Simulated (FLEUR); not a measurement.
# GaFe₃: which moments are parallel?

GaFe₃ (space group Fm3̄m, No. 225). Collinear spins, LDA in FLEUR. Red arrows stand for moments up, blue ones for moments down; the arrows' direction in space is only a way to draw them. Other atoms are drawn small. Thin lines mark a cell that repeats in the calculation.

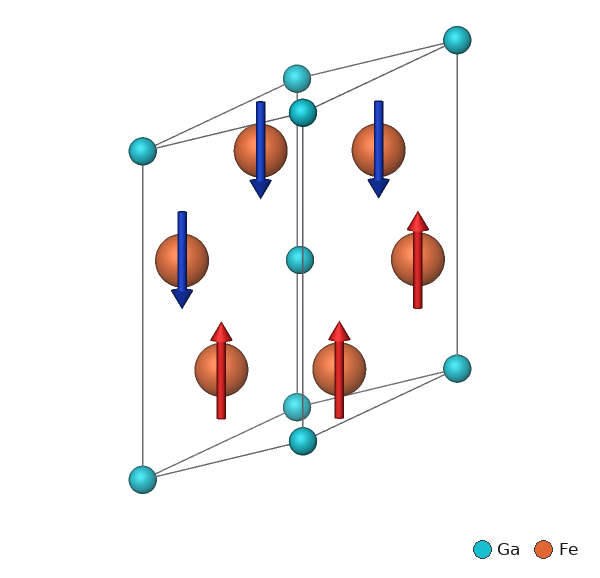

The Fe atoms carry 1.61 to 2.43 μB each, as FLEUR attributes them to the atoms. Counted once each, as many moments point up as down, so the order is antiferromagnetic. Whether this order is the lowest in energy takes runs of other orders to tell.

Measured cost: 3.9 min on 4 MPI ranks of Intel Xeon 6975P-C (Granite Rapids), shared host (FLEUR, SCF, LDA, LAPW, spin-polarised, GaFe3, 8 atoms, k-mesh 8×8×4).
